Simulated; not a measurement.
# Ge: what the fields show

Input file:

```
crystal:
  lattice:
    - [-0.0576106954, 2.8805347716, 2.8805347716]
    - [2.8805347716, -0.0576106954, 2.8805347716]
    - [2.8229240762, 2.8229240762, 0.0]
  atoms:
    - { symbol: Ge, position: [0.5, 0.5, 0.5] }
    - { symbol: Ge, position: [0.75, 0.75, 0.75] }
basis:
  ecutwfc: 420
kpoints:
  mp_grid: { grid: [14, 14, 14] }
hamiltonian:
  xc: pbe
scf:
  occupations: { method: gaussian, width: 0.15 }
output:
  forces: true
  stress: true
  eigenvalues: true
  write_density: true
  write_potential: true
  elf: true
  volumetric_format: npy
```

Run with:

```sh
dft run input.yaml --threads 1 --pin off --max-ram 2048MiB --backend cpu --events-out ev --progress --plain --runs-dir out
```

Below, planes, directions and counts refer to the conventional cell (a = 3.99 Å, b = 4.16 Å, c = 5.76 Å, α = 90.00°, β = 90.00°, γ = 90.00°).

Space group Imma; changed on purpose from its base cell (engineering shear strain xy -0.0400, normal strain along z +0.0000); not relaxed (largest force 0.3 eV/Å).

Computed with an electronic-structure code, DFT PBE, scalar-relativistic, plane waves, PAW.

The density is the valence pseudo-density of a PAW calculation; it isn't the true density close to the nuclei.

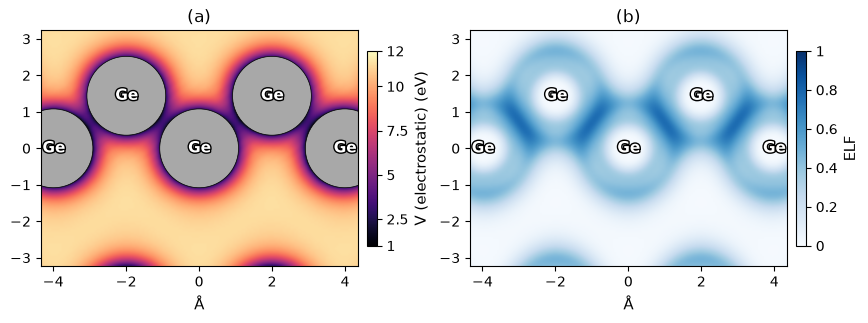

Figure 1. (a) electrostatic potential (local pseudopotential plus Hartree) felt by an electron; (b) ELF on the (010) plane of the conventional cell. Grey discs cover the atomic cores in the potential map.

Question: Interpret the plot.

Answer: The plane passes through Ge nuclei. Ge–Ge (2.46 Å): the ELF peaks at about 0.75 between the atoms. Outside the cores the potential energy rises away from the atoms and is highest about 2.5 Å from the nearest atoms; its zero is arbitrary.

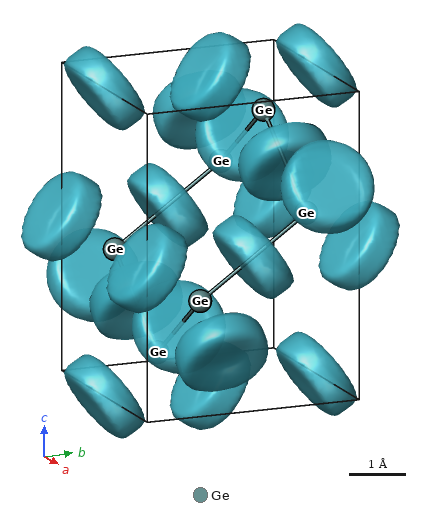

Figure 2. Isosurface of the ELF at 0.55 (cyan), seen slightly off an axis. Only the valence region is drawn (cores and ρ < 0.01 e/Å³ removed). Sticks mark near contacts.

Question: Identify the bonds, lone pairs and shells in this picture.

Answer: The surface consists of eight regions between bonded Ge–Ge atoms, counted in one cell of 4 atoms. Regions shared between cells count once.


 Ge–Ge (2.53 Å): the ELF peaks at about 0.80 between the atoms.

Question: Does the calculation make it a metal, or give it a gap?

Answer: It is metallic or semimetallic at this level of theory: no gap opens.

The PBE single point behind this (2 atoms in its input) took 13 s of wall time on one thread of Intel Xeon 6975P-C (Granite Rapids), with a peak memory of 0.59 GiB. The host was shared, so the time is rough. The program was a development build.
